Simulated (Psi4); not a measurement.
**C2H4O (oxirane): TPSSh/def2-SVPD**

Aim: the vertical electron affinity of C2H4O (oxirane) at TPSSh/def2-SVPD, from 2 runs. 

Program for the calculation: Psi4 1.11.

1 further run of the same task is left out (set aside as unsound or not needed). Runs told in other sessions of the task aren't counted.

**Measured values to compare with.**

From NIST CCCBDB, for the gas: dipole moment 1.89 D.

How close the calculation comes is told below.

## 1. The structure to begin with

The species is C2H4O (7 atoms), meant as a singlet with charge 0. SMILES: `C1CO1`. The coordinates come from a PBE0-D4/def2-TZVP relaxation.

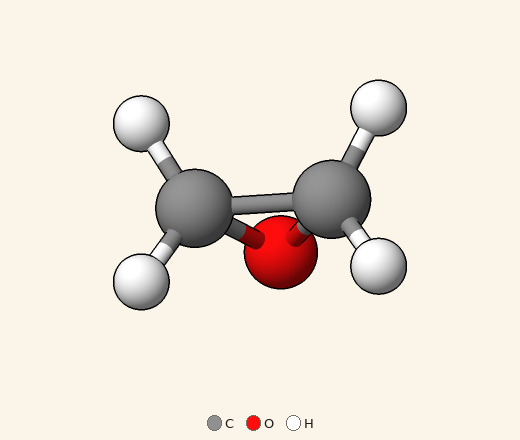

The structure, seen from a chosen angle (carbon grey, oxygen red, hydrogen white).

## 2. Energy and gradient at TPSSh/def2-SVPD

File c2h4o.py:

```python
import psi4

psi4.set_memory(1600000000)
psi4.set_num_threads(1)
psi4.core.set_output_file('psi4.out', False)

geom = psi4.geometry("""
0 1
C
C 1 1.457967
O 2 1.415509 1 59.00454
H 1 1.086983 3 115.33863 2 -110.54524
H 1 1.087037 4 115.62793 3 138.79592
H 2 1.087055 3 115.34416 1 -110.54408
H 2 1.087032 6 115.62227 3 138.79474
units angstrom
symmetry c1
""")

options = {'basis': 'def2-SVPD', 'puream': True, 'e_convergence': 1e-09, 'd_convergence': 1e-08, 'scf_type': 'pk', 'dft_radial_points': 99, 'dft_spherical_points': 590}
psi4.set_options(options)

energy_value, wavefunction = psi4.gradient("tpssh", molecule=geom, return_wfn=True)
psi4.oeprop(wavefunction, "QUADRUPOLE", "LOWDIN_CHARGES", "MAYER_INDICES")
print('gradient / Eh bohr^-1')
print(energy_value.np.round(6))
print(f'energy = {wavefunction.energy():.10f} Eh')
```

Command:

```sh
python c2h4o.py
```

psi4.out:

```text
[...]
  Running in c1 symmetry.
[...]
  Nuclear repulsion =   75.707401054971911
[...]
  Multiplicity = 1
[...]
  Nalpha       = 12
  Nbeta        = 12
[...]
    Number of basis functions: 95
[...]
   @RKS iter   1:  -153.52086461880677   -1.05279e-01   6.13407e-03 DIIS/ADIIS
[...]
   @RKS iter   9:  -153.69687058464055   -5.01643e-11   9.86294e-09 DIIS
[...]
    Orbital Energies [Eh]
    ---------------------
    Doubly Occupied:
       1A    -19.082871     2A    -10.181586     3A    -10.181328
       4A     -1.052997     5A     -0.651827     6A     -0.615235
       7A     -0.501740     8A     -0.470618     9A     -0.389131
      10A     -0.374052    11A     -0.305135    12A     -0.260755
[...]
  @RKS Final Energy:  -153.69687058464055
   => Energetics <=
    Nuclear Repulsion Energy =             75.7074010549719105
    One-Electron Energy =                -357.6992869999038476
    Two-Electron Energy =                 147.2141188423999552
    DFT Exchange-Correlation Energy =     -18.9191034821085715
    Empirical Dispersion Energy =           0.0000000000000000
    VV10 Nonlocal Energy =                  0.0000000000000000
    Total Energy =                       -153.6968705846405499
[...]
  -Total Gradient:
     Atom            X                  Y                   Z
    ------   -----------------  -----------------  -----------------
       1       -0.000033564522    -0.003948543908     0.003857287781
       2       -0.000000136393    -0.003972769716    -0.003892923441
       3       -0.000007907417     0.010880472296     0.000007019309
       4        0.004535192170    -0.000746332021     0.002927212512
       5       -0.004504182445    -0.000734471157     0.002913238829
       6       -0.004499973131    -0.000730667153    -0.002900160640
       7        0.004510552922    -0.000738460450    -0.002911684075
[...]
 Multipole Moments:
 ------------------------------------------------------------------------------------
     Multipole            Electronic (a.u.)      Nuclear  (a.u.)        Total (a.u.)
 ------------------------------------------------------------------------------------
 L = 1.  Multiply by 2.5417464519 to convert [e a0] to [Debye]
 Dipole X            :         -0.0000545            0.0000445           -0.0000100
 Dipole Y            :         -1.6639948            2.4029817            0.7389869
 Dipole Z            :         -0.0000621            0.0000233           -0.0000388
 Magnitude           :                                                    0.7389869
 L = 2.  Multiply by 1.3450342976 to convert [e a0^2] to [Debye ang]
 Quadrupole XX       :        -25.1282300           12.0891842          -13.0390457
 Quadrupole XY       :         -0.0005559            0.0006443            0.0000884
[...]
```

On the terminal:

```text
gradient / Eh bohr^-1
[[-3.400e-05 -3.949e-03  3.857e-03]
 [-0.000e+00 -3.973e-03 -3.893e-03]
 [-8.000e-06  1.088e-02  7.000e-06]
 [ 4.535e-03 -7.460e-04  2.927e-03]
 [-4.504e-03 -7.340e-04  2.913e-03]
 [-4.500e-03 -7.310e-04 -2.900e-03]
 [ 4.511e-03 -7.380e-04 -2.912e-03]]
energy = -153.6968705846 Eh
```

Run time: 86 s. Hardware: 1 thread of Intel Xeon Platinum 8259CL at 2.50GHz (Skylake/Cascade Lake), shared host; peak memory 0.83 GiB.

## 3. The doublet anion

File job.json:

```json
{
 "schema_name": "qcschema_input",
 "schema_version": 1,
 "molecule": {
  "schema_name": "qcschema_molecule",
  "schema_version": 2,
  "symbols": ["C", "C", "O", "H", "H", "H", "H"],
  "geometry": [-1.14233944, -0.51570626, -0.57390982, 1.22832198, 0.31029303, 0.56124866, -0.64231791, 2.07983257, -0.16308336, -1.17011842, -1.10492287, -2.54149267, -2.60479849, -1.32866644, 0.61775147, 1.50611172, 0.10355699, 2.5860902, 2.9407918, 0.32730056, -0.57315393],
  "molecular_charge": -1,
  "molecular_multiplicity": 2,
  "fix_symmetry": "c1",
  "fix_com": true,
  "fix_orientation": true
 },
 "driver": "gradient",
 "model": {
  "method": "tpssh",
  "basis": "def2-SVPD"
 },
 "keywords": {
  "reference": "uks",
  "puream": true,
  "e_convergence": 1e-09,
  "d_convergence": 1e-08,
  "scf_type": "pk",
  "dft_radial_points": 99,
  "dft_spherical_points": 590,
  "maxiter": 100,
  "scf_properties": ["MAYER_INDICES", "WIBERG_LOWDIN_INDICES", "DIPOLE"]
 }
}
```

Command:

```sh
psi4 --qcschema job.json -n 1 --memory 1600MB
```

stdout:

```text
[...]
  Running in c1 symmetry.
[...]
  Nuclear repulsion =   75.707398170660454
[...]
  Multiplicity = 2
[...]
  Nalpha       = 13
  Nbeta        = 12
[...]
    Number of basis functions: 95
[...]
   @UKS iter   1:  -153.07889848694654    3.36688e-01   9.26905e-03 ADIIS/DIIS
[...]
   @UKS iter  17:  -153.61813435444924   -3.89377e-12   3.69187e-09 DIIS
[...]
   @S^2 Observed:                7.502207449E-01
[...]
    Orbital Energies [Eh]
    ---------------------
    Alpha Occupied:
       1A    -18.910721     2A     -9.997715     3A     -9.997457
       4A     -0.879591     5A     -0.474387     6A     -0.437866
       7A     -0.323446     8A     -0.297657     9A     -0.215411
      10A     -0.193917    11A     -0.130318    12A     -0.089630
      13A      0.129279
    Alpha Virtual:
      14A      0.161128    15A      0.194199    16A      0.195802
      17A      0.240490    18A      0.240729    19A      0.261194
      20A      0.283783    21A      0.284969    22A      0.298141
      23A      0.326883    24A      0.338051    25A      0.366831
[...]
  @UKS Final Energy:  -153.61813435444924
   => Energetics <=
    Nuclear Repulsion Energy =             75.7073981706604542
    One-Electron Energy =                -361.8543884278836913
    Two-Electron Energy =                 151.5586442456520047
    DFT Exchange-Correlation Energy =     -19.0297883428779819
    Empirical Dispersion Energy =           0.0000000000000000
    VV10 Nonlocal Energy =                  0.0000000000000000
    Total Energy =                       -153.6181343544492393
  UHF NO Occupations:
  HONO-2 :   11  A 1.9999784
  HONO-1 :   12  A 1.9999563
[...]
 Multipole Moments:
 ------------------------------------------------------------------------------------
     Multipole            Electronic (a.u.)      Nuclear  (a.u.)        Total (a.u.)
 ------------------------------------------------------------------------------------
 L = 1.  Multiply by 2.5417464519 to convert [e a0] to [Debye]
 Dipole X            :          3.7984839           -3.9506614           -0.1521775
 Dipole Y            :        -12.9521110           13.4034494            0.4513384
 Dipole Z            :          1.2727612           -1.2914388           -0.0186775
 Magnitude           :                                                    0.4766689
[...]
  -Total Gradient:
     Atom            X                  Y                   Z
    ------   -----------------  -----------------  -----------------
       1        0.003873664363     0.004537725259     0.002046475137
       2       -0.005700700203     0.001226458767    -0.002503672314
       3        0.005800876971    -0.018444557588     0.001320466431
       4       -0.002556873314     0.003187862290     0.006774714605
       5        0.003204406405     0.004071626729    -0.005934414255
       6        0.000575448336     0.003152914427    -0.007188184170
       7       -0.005193930559     0.002258758438     0.005485255659
[...]
```

The result, in JSON:

```text
{
 "driver": "gradient",
 "model": {
  "method": "tpssh",
  "basis": "def2-SVPD"
 },
 "success": true,
 "return_result": [0.0038736643632557716, 0.00453772525872455, 0.0020464751368445486, -0.005700700203184653, 0.0012264587673216504, -0.002503672314248015, 0.005800876971251562, -0.01844455758818153, 0.0013204664307213294, -0.0025568733136422037, 0.003187862290331245, 0.006774714605262688, 0.003204406404724691, 0.004071626728692712, -0.005934414254799458, 0.0005754483356949737, 0.003152914426833589, -0.007188184169746092, -0.005193930558649307, 0.0022587584383504007, 0.005485255659151922],
 "properties": {
  "calcinfo_nbasis": 95,
  "calcinfo_nmo": 95,
  "calcinfo_nalpha": 13,
  "calcinfo_nbeta": 12,
  "calcinfo_natom": 7,
  "nuclear_repulsion_energy": 75.70739817066045,
  "return_energy": -153.61813435444924,
  "return_gradient": [0.0038736643632557716, 0.00453772525872455, 0.0020464751368445486, -0.005700700203184653, 0.0012264587673216504, -0.002503672314248015, 0.005800876971251562, -0.01844455758818153, 0.0013204664307213294, -0.0025568733136422037, 0.003187862290331245, 0.006774714605262688, 0.003204406404724691, 0.004071626728692712, -0.005934414254799458, 0.0005754483356949737, 0.003152914426833589, -0.007188184169746092, -0.005193930558649307, 0.0022587584383504007, 0.005485255659151922],
  "scf_one_electron_energy": -361.8543884278837,
  "scf_two_electron_energy": 151.558644245652,
  "scf_xc_energy": -19.029788342877982,
  "scf_dipole_moment": [-0.15217752778790228, 0.4513384498414563, -0.01867754730842397],
  "scf_total_energy": -153.61813435444924,
  "scf_total_gradient": [0.0038736643632557716, 0.00453772525872455, 0.0020464751368445486, -0.005700700203184653, 0.0012264587673216504, -0.002503672314248015, 0.005800876971251562, -0.01844455758818153, 0.0013204664307213294, -0.0025568733136422037, 0.003187862290331245, 0.006774714605262688, 0.003204406404724691, 0.004071626728692712, -0.005934414254799458, 0.0005754483356949737, 0.003152914426833589, -0.007188184169746092, -0.005193930558649307, 0.0022587584383504007, 0.005485255659151922],
  "scf_iterations": 17
 }
}
```

It took 3.1 min on 1 thread of Intel Xeon Platinum 8259CL at 2.50GHz (Skylake/Cascade Lake), shared host; peak memory 0.82 GiB.

## 4. Results

At TPSSh/def2-SVPD:

```
                                         quantity          value
                      singlet C2H4O: total energy  -153.69687 Eh
                     singlet C2H4O: dipole moment         1.88 D
                       singlet C2H4O: HOMO energy       -7.10 eV
                       singlet C2H4O: LUMO energy        0.74 eV
                     singlet C2H4O: HOMO–LUMO gap        7.84 eV
          singlet C2H4O: largest force on an atom     0.559 eV/Å
                      doublet anion: total energy  -153.61813 Eh
doublet anion: HOMO energy (highest over α and β)        3.52 eV
 doublet anion: LUMO energy (lowest over α and β)        4.38 eV
                              doublet anion: ⟨S²⟩          0.750
          doublet anion: largest force on an atom     0.997 eV/Å
vertical electron affinity (to the doublet anion)      -2.143 eV
```

The anion lies 2.14 eV (49 kcal/mol) above the neutral: the electron isn't bound at this level, and such a value depends on the basis. The largest force (singlet C2H4O) is 0.56 eV/Å: the shape isn't a stationary point for this species at this level. At TPSSh/def2-SVPD: The measured dipole moment is 1.89 D (NIST CCCBDB); the computed value is 0.01 D (0.6 %) too low. The HOMO (doublet anion) lies at positive energy, 3.52 eV, from the functional's self-interaction, a short basis or an electron that isn't bound; only total energies against the neutral tell.
